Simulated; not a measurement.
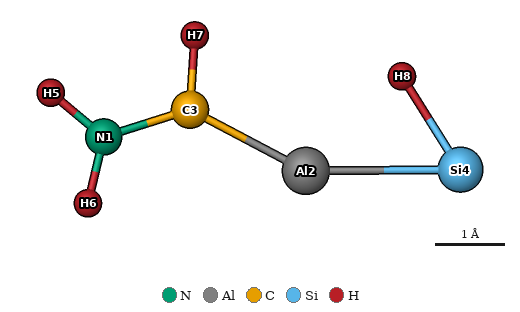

The structure (ball-and-stick view, seen on its broad side; atoms are numbered from 1 in the order of the input). Sticks mark near contacts. Bond lengths as drawn: Al–C 1.91 Å, Al–Si 2.27 Å, C–H 1.09 Å, C–N 1.33 Å, H–N 1.01 Å and H–Si 1.61 Å.

**Run report: CH4AlNSi, single-point calculation**

The run: single-point calculation of CH4AlNSi. Method and program: RKS PBE-D4/def2-TZVPP.

The geometry comes from this level: PBE0-D4/def2-TZVP.

**What the program printed**
```
Functional definition: PBE
  name "PBE"
  cite "Perdew, Burke & Ernzerhof, Phys. Rev. Lett. 77, 3865 (1996) doi:10.1103/PhysRevLett.77.3865"
  parent pbe
  parameter kappa = 0.804
  parameter beta = 0.06672455060314922
  exchange = pbe_x(kappa = kappa, mu = beta*pi^2/3)
  correlation = pbe_c(beta = beta)
1128 factors; their error is unknown
mean field evaluation 1: about -17028.2068 eV, gradient 9.6e1 eV
mean field evaluation 2: about -16647.2914 eV, gradient 2.6e2 eV
mean field evaluation 4: about -17030.7884 eV, gradient 6.8e1 eV
mean field evaluation 8: about -17054.1314 eV, gradient 6.2e0 eV
mean field evaluation 16: about -17054.2702 eV, gradient 1.4e-1 eV
mean field -17054.27026820 eV, -626.7328725567 hartree, gradient 2.8e-5 eV, S^2 0.000000; 1 other end points of the search recorded, 0 dependent functions left out
reference -17054.27030812 eV, -626.7328740238 hartree; 22, 22 occupied and 180, 180 virtual orbitals, 1128 factors
Total energy: -17054.43890036 eV, -626.7390696743 hartree
```

The run was set up as follows.

**Input**
```yaml
crystal:
  periodic: [false, false, false]
  atoms:
    - {symbol: N, position_ang: [-0.559454, 1.485934, -0.782285]}
    - {symbol: Al, position_ang: [-0.479715, -1.046941, 0.830037]}
    - {symbol: C, position_ang: [0.057942, 0.412605, -0.284058]}
    - {symbol: Si, position_ang: [-0.039900, -2.981760, 1.936240]}
    - {symbol: H, position_ang: [-0.086857, 2.155967, -1.365232]}
    - {symbol: H, position_ang: [-1.529634, 1.670666, -0.594413]}
    - {symbol: H, position_ang: [1.106220, 0.366950, -0.586666]}
    - {symbol: H, position_ang: [1.103107, -2.231740, 1.091662]}
basis:
  gaussian: {orbitals: def2-TZVPP}
hamiltonian: {xc: pbe, dispersion: d4}
```

Command:
```bash
dft run in.yaml --threads 2 --pin off --events-out ev --progress --plain --max-ram 4352MiB
```

**Summary**

| quantity | value |
| --- | --- |
| outcome | converged |
| total energy | −17054.4389 eV |
| mean-field energy | −17054.2703 eV |
| dispersion energy | −0.1686 eV |
| SCF solution under orbital rotations | stable |
| hardware | 2 threads of Arm Neoverse V2, 95 GiB of memory available, shared host |
| wall time | 4.7 s (CPU time 9.1 s) |
| peak memory | 0.22 GiB |
